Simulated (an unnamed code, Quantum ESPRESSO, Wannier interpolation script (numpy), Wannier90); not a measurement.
# Co: anomalous Hall and Nernst conductivities from Wannier functions, part 3 of 3

Aim: the intrinsic anomalous Hall and Nernst conductivities of Co, and how far they are converged.

Quantum ESPRESSO and Wannier90; PBE, plane waves, spinors with spin–orbit coupling; Wannier interpolation.

So far. Step 2 (Self-consistent run): The run ends ferromagnetic, in the typed pattern. Step 4 (States on the Wannier mesh): The Davidson solver's overlap matrix lost its positive definiteness, a known stop of this solver when many empty states are asked for; the log doesn't name the cause. The step is repeated with the slower conjugate-gradient solver.

### 9. Interpolation on dense meshes

Level of this step: Wannier interpolation of PBE plane-wave DFT on spinors with spin-orbit coupling, PseudoDojo norm-conserving fully relativistic potentials; rigid bands, intrinsic parts; majority spin along the axis (Wannier interpolation script (numpy)).

Now the model is summed over the zone. Several meshes show the convergence; the finer ones use the symmetry of the state to skip equivalent points.

A script takes Wannier90's subspace and gauge as they are, with no iterations of its own, and reads the exact spin matrices. Pairs of states closer than 0.02 eV are damped in the spin and orbital sums (the key broadening serves the optics alone). Meshes are rounded to multiples of the Wannier mesh, and the results are averaged over the point group, which imposes its zeros and equalities. Vectors are given as (σ_yz, σ_zx, σ_xy). The axis is that of the majority spin, which the programs print as a positive magnetization (up less down electrons); the magnetic moment of electrons points against their spin, so papers that count along it give the other sign.

File berry.in:

```
seed = w
model = wannier90
reduce_mesh = true
fermi_energy = 18.72960
temperature = 300
threads = 16
electrons = 18
moments = 0.000 -0.000 1.770  -0.000 0.000 1.770
meshes = 42 42 28  90 90 60  132 132 88
outer_window = 9.59 65.72
frozen_window = 9.59 21.73
broadening = 0.05
plane = -0.0 -0.5 -0.5  0 1 0  0 0 1
plane_points = 61
node_window = 0.2
node_mesh = 14
```

Started as:

```console
python berry.py berry.in
```

What it wrote:

```text
Wannier interpolation of Berry-phase quantities

 bands 74, functions 36, k-points 144 (6 6 4), neighbours 8
 states in the outer window: 54 to 72; frozen: 20 to 24
 subspace: Omega_I = 20.0782 A^2 [...]; least singular value of the projections 2.57e-01; [...]; share on the trial orbitals 0.9777
 total spread 26.0907 A^2
   n      centre (A)                     spread (A^2)
   1   -0.1180    1.9414    0.9642     0.8172
   2   -0.2128    1.9282    1.0880     0.8319
   3   -0.0235    1.4879    1.5783     0.9046
   4   -0.0491    1.5119    0.4487     0.9032
   5    0.5719    1.5800    0.9861     0.8798
   6    0.5845    1.6702    1.0444     0.9050
[...]
sums are averaged over 24 operations of the point group (12 with time reversal)
 Fermi level of the model for 18 electrons at 300 K: 18.7416 eV (+12 meV from the typed one)
 model ready after 15 s

 anomalous Hall conductivity at the Fermi level (S/cm)
   mesh            T = 0: yz          zx          xy    |  T: yz          zx          xy       seconds   points summed
   42   42   28          0.0         0.0      -554.1  |         0.0         0.0      -529.8      18.6     49392
   90   90   60          0.0         0.0      -395.4  |         0.0         0.0      -468.4      12.0     31104
  132  132   88          0.0         0.0      -447.6  |         0.0         0.0      -503.5      32.8     89856
 mesh 42 42 28: spin Hall z:xy x:yz y:zx    -119.3    1264.4     -74.7; orbital    1587.2    2062.6    2011.8; Nernst   0.000   0.000  -0.332
 mesh 90 90 60: spin Hall z:xy x:yz y:zx    -115.4    1294.7    -119.5; orbital    1606.8    2051.6    1983.5; Nernst   0.000   0.000  -0.326
 mesh 132 132 88: spin Hall z:xy x:yz y:zx    -115.6    1316.9    -108.6; orbital    1599.3    2050.7    1986.6; Nernst   0.000   0.000   0.012
 largest part removed by the averaging on the shifted mesh 42 42 28 (noise of model and mesh): ahc 10, shc 65, ohc 64

 at the Fermi level, T = 300 K: states below 18.000, density of states 1.801 /eV a cell
 anomalous Nernst conductivity yz zx xy (A/(m K)):     0.000     0.000     0.012
 plasma energies xx yy zz (eV):    6.134    6.134    6.394
 spin moment of the model (muB):    0.000    0.000    3.311
 orbital moment about the atoms (muB):   0.0000   0.0000   0.1892
 spin Hall conductivity ((hbar/e) S/cm); rows current, columns field
   x         0.0        0.0        0.0
             0.0        0.0     1316.9
             0.0      108.6        0.0
   y         0.0        0.0    -1316.9
             0.0        0.0        0.0
          -108.6        0.0        0.0
   z         0.0     -115.6        0.0
           115.6        0.0        0.0
             0.0        0.0        0.0
 orbital (atom-centred) Hall conductivity ((hbar/e) S/cm); rows current, columns field
   x         0.0        0.0        0.0
             0.0        0.0     2050.7
             0.0    -1986.6        0.0
   y         0.0        0.0    -2050.7
             0.0        0.0        0.0
          1986.6        0.0        0.0
   z         0.0     1599.3        0.0
         -1599.3        0.0        0.0
             0.0        0.0        0.0
[...]
curvature map on 61 x 61 points: largest |Omega| x y z (A^2)       10.5      266.8      331.7

 touching points of neighbouring bands within 0.2 eV: 40 found (23 s; the search isn't exhaustive)
    k (fractional)              lower band  E-EF (eV)  Chern number
   0.1092   0.0505   0.0015       20      -0.198 line or unresolved
  -0.3237  -0.0002  -0.4886       18      -0.097 line or unresolved
  -0.0002  -0.3233  -0.4883       18      -0.099 line or unresolved
   0.4126  -0.0588  -0.4500       18       0.140 line or unresolved
  -0.0641  -0.0633  -0.2120       20       0.088 line or unresolved
  -0.0576   0.4149  -0.4472       18       0.152 line or unresolved
   0.0086   0.0080   0.0092       20      -0.142 line or unresolved
   0.0011  -0.0172   0.0227       20      -0.139 line or unresolved
   0.0009   0.4409  -0.4990       16      -0.005 line or unresolved
   0.4408   0.0007  -0.4990       16      -0.005 line or unresolved
  -0.4130   0.3540  -0.4495       18       0.142 line or unresolved
  -0.3237   0.3237   0.4886       18      -0.098 line or unresolved
  -0.3241   0.0001   0.4887       18      -0.097 line or unresolved
   0.3242  -0.3244   0.4889       18      -0.096 line or unresolved
   0.3551  -0.4138  -0.4485       18       0.145 line or unresolved
   0.0002  -0.3247   0.4890       18      -0.095 line or unresolved
   0.1020   0.0605   0.0019       20      -0.189 line or unresolved
   0.0636   0.0632   0.2112       20       0.087 line or unresolved
   0.0122   0.0129   0.0001       21      -0.071 line or unresolved
   0.1265  -0.0621   0.2111       20       0.086 line or unresolved
   0.0642  -0.1269   0.2112       20       0.087 line or unresolved
   0.0174   0.0068   0.0003       21      -0.071 line or unresolved
  -0.1259   0.0623   0.2095       20       0.082 line or unresolved
  -0.0189   0.0045  -0.0249       20      -0.139 line or unresolved
   0.0640   0.0632  -0.2122       20       0.088 line or unresolved
  -0.0933  -0.0710   0.0035       20      -0.183 line or unresolved
  -0.0573  -0.3560  -0.4489       18       0.145 line or unresolved
  -0.0046   0.0235  -0.0002       21      -0.070 line or unresolved
  -0.1266   0.0621  -0.2112       20       0.086 line or unresolved
  -0.0363   0.4763  -0.4998       17       0.185 line or unresolved
   0.0384  -0.4751   0.4998       17       0.182 line or unresolved
  -0.4166   0.3584   0.4454       18       0.159 line or unresolved
   0.0000   0.3335  -0.5000       17      -0.113 line or unresolved
   0.3328   0.0002  -0.5000       17      -0.117 line or unresolved
   0.4397  -0.4396  -0.4999       17      -0.003 line or unresolved
   0.3467  -0.0372   0.4998       17      -0.118 line or unresolved
  -0.4138  -0.0001  -0.4999       17      -0.009 line or unresolved
  -0.3580  -0.0579  -0.4454       18       0.158 line or unresolved
  -0.4517   0.4542   0.4998       17       0.067 line or unresolved
   0.3546  -0.4143   0.4483       18       0.146 line or unresolved

 done after 113 s
```

Wall time 1.9 min (16 threads of Arm Neoverse N1, shared host); peak memory 0.6 GiB; 19 min of CPU time.

The model could not be held against a path, so its sums are not taken as properties.

This step gave:

```yaml
least_singular_value_of_the_projections: 0.2572
```

### 10. Spin Hall conductivity by postw90

postw90 gives one component by its own formula, as a check of size and sign.

File w.win:

```
(the same file with)
berry = true
berry_task = shc
shc_method = qiao
berry_kmesh = 42 42 28
shc_alpha = 3
shc_beta = 1
shc_gamma = 2
kubo_adpt_smr = false
kubo_smr_fixed_en_width = 0.1
fermi_energy_min = 17.7296
fermi_energy_max = 19.7296
fermi_energy_step = 0.1
```

Started as:

```console
OMP_NUM_THREADS=1 mpirun -n 16 postw90.x w > shc.out
```

What it wrote:

```text
[excerpt: banners, tables of k-points and intermediate centres left out]
                                    SYSTEM
                                    ------
                              Lattice Vectors (Ang)
                    a_1     2.507400   0.000000   0.000000
                    a_2    -1.253700   2.171472   0.000000
                    a_3     0.000000   0.000000   4.069900
                   Unit Cell Volume:      22.15958  (Ang^3)
                        Reciprocal-Space Vectors (Ang^-1)
                    b_1     2.505857   1.446757  -0.000000
                    b_2     0.000000   2.893514   0.000000
                    b_3     0.000000  -0.000000   1.543818
 *----------------------------------------------------------------------------*
 |   Site       Fractional Coordinate          Cartesian Coordinate (Ang)     |
 +----------------------------------------------------------------------------+
 | co   1   0.33333   0.66667   0.25000   |   -0.00000   1.44765   1.01747    |
 | co   2   0.66667   0.33333   0.75000   |    1.25370   0.72382   3.05242    |
 *----------------------------------------------------------------------------*
 *-------------------------------- POSTW90 -----------------------------------*
 |  Number of Wannier Functions               :                36             |
 |  Number of electrons per state             :                 1             |
 |  Scissor shift applied to conduction bands :             0.000             |
 |  Number of valence bands                   :       not defined             |
 |  Fermi energy     :      21 steps from   17.730 to   19.730 eV             |
 |  Output verbosity (1=low, 5=high)          :                 1             |
 |  Timing Level (1=low, 5=high)              :                 1             |
[... cut ...]
 +----------------------------------------------------------------------------+
 | Completeness relation is fully satisfied [Eq. (B1), PRB 56, 12847 (1997)]  |
 +----------------------------------------------------------------------------+
 |                  b_k Vectors (Ang^-1) and Weights (Ang^2)                  |
 |                  ----------------------------------------                  |
 |            No.         b_k(x)      b_k(y)      b_k(z)        w_b           |
 |            ---        --------------------------------     --------        |
 +----------------------------------------------------------------------------+
 |                           b_k Directions (Ang^-1)                          |
 |                           -----------------------                          |
 |            No.           x           y           z                         |
 |            ---        --------------------------------                     |
 +----------------------------------------------------------------------------+
 Reading restart information from file w.chk :
 written on   at 21:29:11 ... done
 Reading overlaps from w.mmn in get_AA_R
 Reading spin matrices from w.spn in get_SS_R : Created
 Reading spin matrices from w.spn in get_SHC_R : Created
 Reading overlaps from w.mmn in get_SHC_R
 Properties calculated in module  b e r r y
   * Spin Hall Conductivity
     Qiao's SHC (Phys.Rev.B 98.214402)
     Fermi energy scan
 Calculation started
 Interpolation grid: 42 42 28
 Using fixed smearing
       fixed smearing width    0.100 eV
 Output data files related to Spin Hall conductivity:
   * w-shc-fermiscan.dat
 All done: postw90 exiting
```

The component asked for, y:zx, has its spin off the axis of the moments.

T = 0 K, mesh [42, 42, 28]. The spin Hall conductivity, y:zx by shift of the Fermi energy, zero at the Fermi energy typed for the model:

```tsv
shift of the Fermi energy (eV)	spin Hall conductivity, y:zx ((hbar/e) S/cm)
-1.000	106
-0.900	775
-0.800	1937
-0.700	1535
-0.600	367
-0.500	138
-0.400	102
-0.300	90.6
-0.200	56.3
-0.100	30.7
0.000	31.7
0.100	61.6
0.200	-18.5
0.300	71.7
0.400	69.6
0.500	150
0.600	225
0.700	382
0.800	1052
0.900	899
1.000	2231
```

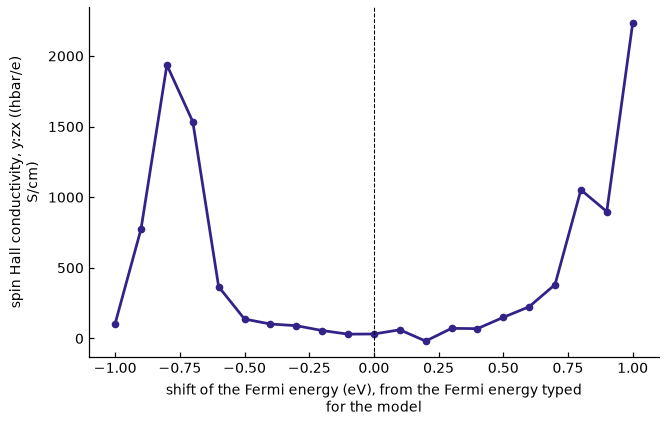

Spin Hall conductivity, y:zx, plotted against shift of the Fermi energy.

The scan is centred on the Fermi energy typed for the model. At zero temperature and on this coarse mesh it is a rough check.

### 11. What came out

```json
{"Hall conductivities": "none obtained"}
```

In words: No Hall value is taken from this chain: the model could not be checked on a path, as told above.

[Logs and program files are shortened in this print: banners, set-up blocks, solver, clock and traceback lines can be left out without a mark of their own.]

[Logs are printed without paths, hosts, clocks, repeated set-up lines and the standing remarks that a program may print on its own settings, such as how far it seeks lower states.]

[Hosts, paths, dates, database ids (printed as entryN), source tags and the programs' standing remarks are cut or masked in the printed files.]

[Where a cell is said to come from a database of computed structures, the database is the Materials Project.]

[Lattice constants of own cells that a recipe calls measured were typed without a cited source.]

[This study's Quantum ESPRESSO runs used version 7.5.]
